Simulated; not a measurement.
## Run report: Zr$_{2}$CuSi$_{2}$, band-structure calculation

The run: band-structure calculation of Zr$_{2}$CuSi$_{2}$ (I4/mmm, 5 atoms in the cell). Method and program: DFT PBE, scalar-relativistic, plane waves, PAW, no spin polarisation.

The structure was made by a generator, so it may or may not be a known phase. Figures and captions count atoms from 1; the log counts them from 0 in places.

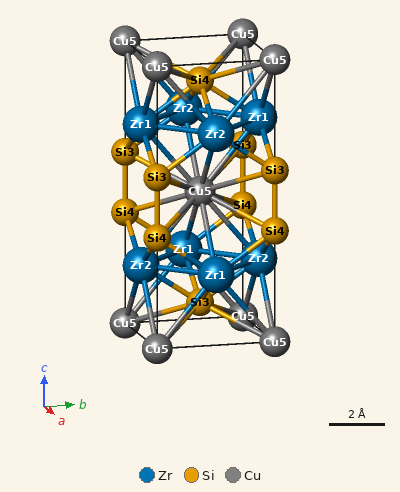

Fig. 1: The structure as given in the input (ball-and-stick view of the cell 2 times as large as that of the calculation, set on its symmetry axes, seen slightly off an axis; atoms are numbered from 1 in the order of the input). An atom can appear more than once, as a periodic image. Near neighbours in the periodic cell (some may lie outside the picture): Zr has 4 Cu at 3.45 Å, 4 Si at 2.69 Å and 4 Zr at 3.15 Å; Si has 4 Cu at 3.34 Å, 1 Si at 2.26 Å and 4 Zr at 2.69 Å; Cu has 8 Si at 3.34 Å and 8 Zr at 3.45 Å.

The input:
```yaml
crystal:
  lattice:
    - [-2.2256822012, 2.2256822012, 5.2767742709]
    - [2.2256822012, -2.2256822012, 5.2767742709]
    - [2.2256822012, 2.2256822012, -5.2767742709]
  atoms:
    - { symbol: Zr, position: [0.75, 0.25, 0.5] }
    - { symbol: Zr, position: [0.25, 0.75, 0.5] }
    - { symbol: Si, position: [0.6069500898, 0.6069500898, 0.0] }
    - { symbol: Si, position: [0.3930499102, 0.3930499102, 0.0] }
    - { symbol: Cu, position: [0.0, 0.0, 0.0] }
basis:
  ecutwfc: 420
kpoints:
  mp_grid: { grid: [12, 12, 12] }
  band_path:
    path:
      - [[0.0, 0.0, 0.0], [0.0, 0.0, 0.5], [0.25, 0.25, 0.25], [0.0, 0.5, 0.0], [0.0, 0.0, 0.0], [0.5, 0.5, -0.5], [0.29447636, 0.70552364, -0.29447636]]
      - [[-0.29447636, 0.29447636, 0.29447636], [0.0, 0.0, 0.0]]
      - [[0.0, 0.0, 0.5], [-0.08895273, 0.08895273, 0.5]]
      - [[0.5, 0.5, -0.08895273], [0.5, 0.5, -0.5]]
    npoints: 14
hamiltonian:
  xc: pbe
scf:
  occupations: { method: gaussian, width: 0.1 }
  n_extra_bands: 12
output:
  forces: true
  stress: true
  eigenvalues: true
  populations: true
  dos: { projected: true, de: 0.02, nscf_kmesh: { grid: [15, 15, 15] } }
  bader: true
  write_density: true
  write_potential: true
  elf: true
  volumetric_format: npy
```

Command:
```bash
dft run input.yaml --threads 1 --pin off --max-ram 2560MiB --backend cpu --events-out ev --progress --plain --runs-dir out
```

Log:
```
scf.n_extra_bands = 12 over 26 filled bands (N_el = 51.0): the run solves 38 bands
Engine: dft, aarch64-unknown-linux-gnu
Pseudopotentials: kind: paw
Pseudopotential: Zr, paw, valence charge 12, recommended cutoff 420 eV (normal), Zr.paw
Pseudopotential: Si, paw, valence charge 4, recommended cutoff 420 eV (normal), Si.paw
Pseudopotential: Cu, paw, valence charge 19, recommended cutoff 420 eV (normal), Cu.paw
Functional definition: PBE
  parameter kappa = 0.804
  parameter beta = 0.06672455060314922
  exchange = pbe_x(kappa = kappa, mu = beta*pi^2/3)
  correlation = pbe_c(beta = beta)
Crystal: 5 atoms, lattice volume = 104.557 Å³
Basis set: ecut = 420 eV, 2065 PW (Γ), exchange–correlation on 90×90×90 points (8 copies of the dense FFT grid, shifted against one another)
Bands: 38, of which v1, the nominal top of the filled ones, is band 26 counted from 1 (25 counted from 0)
Symmetry: 16 space group operations
Space group: I4/mmm (ITA 139), of the structure as read, at distance tolerance 4.7e-5 Å
k-points: 163 of 1728
Non-local potential: Zr, projectors of the file, l = 0: 3, l = 1: 2, l = 2: 2, l = 3: 2
Non-local potential: Si, projectors of the file, l = 0: 2, l = 1: 2, l = 2: 2
Non-local potential: Cu, projectors of the file, l = 0: 3, l = 1: 2, l = 2: 3, l = 3: 1
PAW form: soft (Blöchl's): semilocal exchange-correlation on the pseudo side does not see the compensation charge
PAW one-centre angular grid: Zr, 590 points (default); XC on 64 Gauss nodes
PAW one-centre angular grid: Si, 110 points (default); XC on 64 Gauss nodes
PAW one-centre angular grid: Cu, 590 points (default); XC on 64 Gauss nodes
Initial density: superposition of atomic densities (neutral atoms: chi_scale 0, normalization atom), corrected by the library's trained network
Initial wavefunctions: pseudopotential atomic-orbital guess
Functional: x = pbe(κ = 0.804, μ = 0.2195149727645171), c = pbe(β = 0.06672455060314922)
SCF iter   1: F=—  HF=-16263.579743 eV  |F-HF|=—  |Δ(HF+E_count)|=         —  Δρ=4.07e-3  dr2=3.62e-2  ethr=1.77e-3  ⟨swp⟩=5.3  Hψ=24402  notcnv=0  defer=142
preconditioner: auto → Kerker (q_TF=auto, 2.421 Å⁻¹)  [metal: Δε(μ)=0.013 eV  Ē_g=6.358 eV  σ=0.100 eV  W_gap=0.07  n_scr=32 (ndim 8)  ℏωp=18.9 eV  f_vac=0.000  D(μ)=4.80/eV (n_scr^D=36)]
SCF iter   2: F=—  HF=-16263.577561 eV  |F-HF|=—  |Δ(HF+E_count)|=   2.18e-3  Δρ=2.38e-3  dr2=1.39e-2  ethr=7.09e-5  ⟨swp⟩=1.1  Hψ=7510  notcnv=0  defer=208
SCF iter   3: F=—  HF=-16263.574952 eV  |F-HF|=—  |Δ(HF+E_count)|=   2.61e-3  Δρ=1.11e-3  dr2=1.32e-3  ethr=2.73e-5  ⟨swp⟩=2.0  Hψ=7414  notcnv=0  defer=208
SCF iter   4: F=—  HF=-16263.574715 eV  |F-HF|=—  |Δ(HF+E_count)|=   2.37e-4  Δρ=2.72e-4  dr2=1.02e-4  ethr=2.60e-6  ⟨swp⟩=2.0  Hψ=6693  notcnv=0  defer=208
SCF iter   5: F=—  HF=-16263.574700 eV  |F-HF|=—  |Δ(HF+E_count)|=   1.55e-5  Δρ=7.96e-5  dr2=8.33e-6  ethr=2.01e-7  ⟨swp⟩=2.0  Hψ=8588  notcnv=0  defer=208
SCF iter   6: F=—  HF=-16263.574772 eV  |F-HF|=—  |Δ(HF+E_count)|=   7.24e-5  Δρ=2.67e-5  dr2=1.16e-6  ethr=1.63e-8  ⟨swp⟩=2.0  Hψ=6565  notcnv=0  defer=208
SCF iter   7: F=-16263.574772 eV  HF=-16263.574772 eV  |F-HF|=8.75e-9  |Δ(HF+E_count)|=   7.37e-8  Δρ=5.52e-6  dr2=6.49e-8  ethr=1.96e-10  ⟨swp⟩=11.2  Hψ=42015  notcnv=0
SCF 1 converged in 7 iterations: F = -16263.574772 eV  dr2 = 6.49e-8
  greatest PAW one-centre occupation: 1.000 electrons in one spin orbital (limit 2), on the Cu atom at site 4 (counted from 0), in its partial waves of l = 0
NSCF: frozen V_eff on 130 k-points
NSCF: frozen V_eff on 288 k-points
SCF converged after 7 iterations
Free energy (F): -16263.574772 eV
Harris-Foulkes:  -16263.574772 eV  (|F-HF|=8.75e-9)
Internal energy: -16263.550339 eV  (E = F + TS)
E sigma→0 (E₀):  -16263.562556 eV
Entropy (-TS):   -0.024433 eV (-4.887 meV/atom)
Fermi energy:    9.877997 eV
--- Per-component energies (eV) ---
  E_band       = -714.000051
  E_kinetic    = 1045.145293
  E_local      = -7277.508938  (includes V_loc(G=0)·N_el)
  E_nonlocal   = 611.980362
  E_hartree    = 3063.214331
  E_xc         = -520.487115
  E_vxc        = -587.026536  (∫ρ·V_xc dr)
  E_paw        = -8604.814849  (= ΣΔE_a)
  E_vpaw       = -633.014943  (= ΣTr[D̂ρ^β])
  E_aug_tail   = 0.000317  (compensation charges beyond the density's cutoff)
  E_ewald      = -4581.079740
  E_smearing   = -0.024433  (= −TS)
  E_closure    = 0.000000  (closes the sum)
  Σ components = -16263.574772   (vs F -16263.574772, Δ=0.00e0)
--- Forces (eV/Å), atoms counted from 1 ---
  atom   1  Zr     0.00000000    -0.00000000     0.00000000
  atom   2  Zr    -0.00000000     0.00000000    -0.00000000
  atom   3  Si     0.00000000     0.00000000     0.00544660
  atom   4  Si    -0.00000000     0.00000000    -0.00544660
  atom   5  Cu    -0.00000000    -0.00000000    -0.00000000
  max |Σ_I F_I| component: 1.73e-17 eV/Å
--- Stress (GPa, compression-positive) ---
       -0.010545       0.000000      -0.000000
        0.000000      -0.010545      -0.000000
       -0.000000      -0.000000       0.025381
  P = ⅓ Tr σ = 0.0014 GPa (0.014 kbar)
--- Band table (eV; the first three rows and the last of 163) ---
  k-point 0: bands = ["-101.6018", "-59.0404", "-58.9706", "-58.9706", "-38.6468", "-38.5291", "-16.8879", "-16.8879", "-16.8452", "-16.6901", "-16.3491", "-16.3491", "0.5800", "3.8917", "5.7486", "7.3544", "7.3544", "8.1384", "8.1384", "8.1484", "8.1685", "8.3856", "8.6081", "8.9745", "9.0823", "10.4859", "10.4859", "12.0634", "12.4942", "13.7482", "13.7482", "13.7930", "13.7930", "13.8941", "14.8987", "16.0101", "16.9260", "16.9260"]
  k-point 1: bands = ["-101.6018", "-59.0404", "-58.9706", "-58.9706", "-38.6428", "-38.5330", "-16.8950", "-16.8494", "-16.8394", "-16.6951", "-16.3941", "-16.3450", "0.6509", "3.9272", "5.8435", "7.0086", "7.3801", "8.1108", "8.1290", "8.1743", "8.2138", "8.3942", "8.6734", "9.0421", "9.4795", "10.3036", "10.4200", "12.0921", "12.4390", "13.2252", "13.4932", "13.5353", "13.9041", "13.9453", "15.1428", "15.9798", "16.1961", "17.3567"]
  k-point 2: bands = ["-101.6018", "-59.0404", "-58.9706", "-58.9706", "-38.6319", "-38.5436", "-16.9138", "-16.8240", "-16.7432", "-16.7087", "-16.5154", "-16.3340", "0.8446", "4.0183", "6.0056", "6.6151", "7.4408", "8.0152", "8.1320", "8.2350", "8.2444", "8.3999", "8.8067", "9.2012", "9.8467", "10.1409", "10.2926", "12.0680", "12.3408", "12.7361", "12.9583", "13.1107", "13.2772", "14.1443", "15.2515", "15.9530", "16.0043", "17.7179"]
  k-point 162: bands = ["-101.6018", "-59.0404", "-58.9706", "-58.9706", "-38.6467", "-38.5291", "-16.8881", "-16.8881", "-16.8486", "-16.6888", "-16.3490", "-16.3490", "1.1933", "2.6624", "5.9250", "7.6698", "7.6698", "8.0288", "8.2123", "8.2852", "8.7061", "8.7061", "8.8599", "9.0387", "9.0387", "9.2945", "9.6700", "11.3575", "12.6822", "12.6822", "13.0041", "14.1378", "14.5542", "16.0095", "16.3261", "16.3261", "17.1007", "17.1007"]
--- Löwdin populations: 5 sites ---
  site symbol       q [e]
     0     Zr     11.6639
     1     Zr     11.6639
     2     Si      4.3859
     3     Si      4.3859
     4     Cu     18.5973
  spilling = 0.005943 (of n_electrons = 51.000000)
--- Bader charges: 5 sites ---
  site symbol  charge [e]  shift [e]
     0     Zr      1.1306     0.0004
     1     Zr      1.1306     0.0004
     2     Si     -1.0744     0.0004
     3     Si     -1.0745     0.0004
     4     Cu     -0.1123     0.0000
  estimated error of the sums over rays = 4.7e-4 e
```

File bader_charges.tsv:
```
# site	symbol	x_ang	y_ang	z_ang	partial_charge_e	electrons	volume_ang3	relative_density_drop	shared_charge_e	partial_wave_shift_e
# quadrature_error_electrons = 4.7e-4
0	Zr	0.0000	2.2257	2.6384	1.13057	38.86943	17.56	-	1.13057	0.00038
1	Zr	2.2257	0.0000	2.6384	1.13060	38.86940	17.55	-	1.13060	0.00038
2	Si	0.0000	0.0000	6.4055	-1.07444	15.07444	24.04	-	-1.07444	0.00038
3	Si	0.0000	0.0000	4.1481	-1.07447	15.07447	24.04	-	-1.07447	0.00038
4	Cu	0.0000	0.0000	0.0000	-0.11225	29.11225	21.36	-	-0.11225	0.00000
```

File populations.tsv:
```
# site	symbol	l	j	q
# orbitals = lowdin
# n_electrons = 51.000000
# spilling = 0.005943
0	Zr	0_4S	-	1.935901
0	Zr	0_5S	-	0.588170
0	Zr	1_4P	-	5.970586
0	Zr	2_4D	-	3.169233
1	Zr	0_4S	-	1.935901
1	Zr	0_5S	-	0.588170
1	Zr	1_4P	-	5.970586
1	Zr	2_4D	-	3.169233
2	Si	0_3S	-	1.311194
2	Si	1_3P	-	3.074708
3	Si	0_3S	-	1.311194
3	Si	1_3P	-	3.074708
4	Cu	0_3S	-	1.998046
4	Cu	0_4S	-	0.821688
4	Cu	1_3P	-	5.999162
4	Cu	2_3D	-	9.778454
```

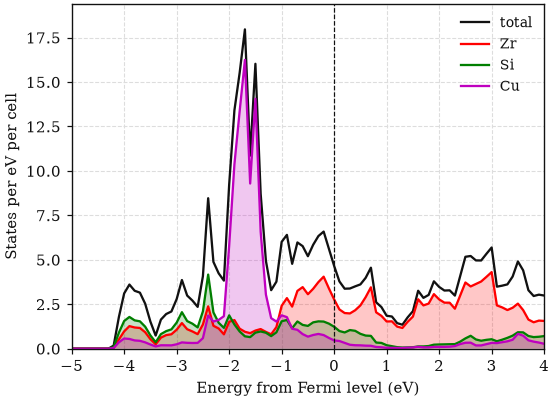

Fig. 2: Density of states (projected on Löwdin-orthogonalised atomic shells), with energies from the Fermi level. There are states at the Fermi level: a metal at this level of theory.

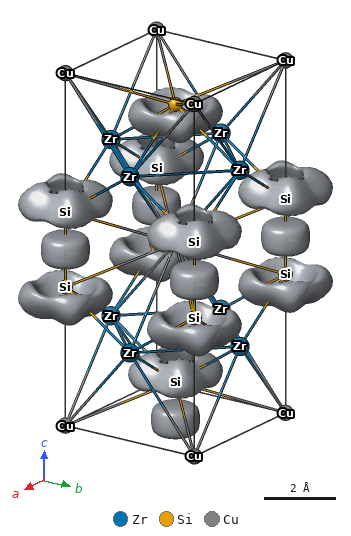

Fig. 3: Isosurface of the ELF at 0.75 (grey), seen at an oblique angle. Core shells and regions of very low density are left out. Sticks mark near contacts. The outline is the cell set on symmetry axes. Profiles from the grid: Si–Si (2.26 Å): the ELF peaks at about 0.90 between the atoms (a covalent bond). Zr–Si (2.69 Å): the ELF is about 0.40 at the midpoint; no shared pair; the contact is polar. In a PAW calculation such maps are meaningful between the atoms, not at the nuclei.

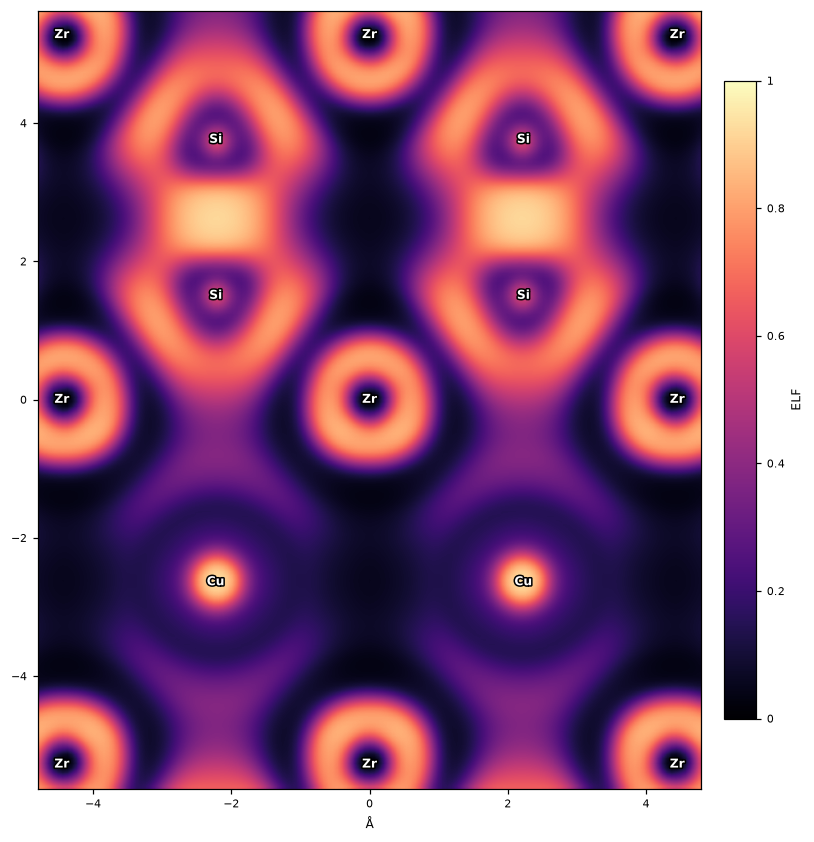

Fig. 4: Electron localisation function on the (100) plane of the conventional cell. Atoms in the plane: Zr, Si and Cu. Si–Si (2.26 Å): the ELF peaks at about 0.90 between the atoms, as expected for localised, shared-pair bonding. Zr–Si (2.69 Å): the ELF is about 0.40 at the midpoint (no shared pair; the contact is polar). Zr–Cu (3.45 Å): the ELF is about 0.20 at the midpoint (no localised pair between them). The strong features right at Zr and Cu lie inside the PAW spheres (semicore, d or f shells) and say nothing about bonding.

Results in brief:

```csv
quantity,value
outcome,converged
space group (tolerance 0.01 Å),I4/mmm (139)
electrons treated,51
free energy,−16263.5748 eV
Fermi energy,9.878 eV
gap on the k-point mesh,none (metallic)
pressure,0.00 GPa
largest force (length of the vector),0.005 eV/Å
hardware,"1 thread of Arm Neoverse N1, 16 GiB of memory available, shared host"
wall time,3.6 min
peak memory,0.96 GiB
```
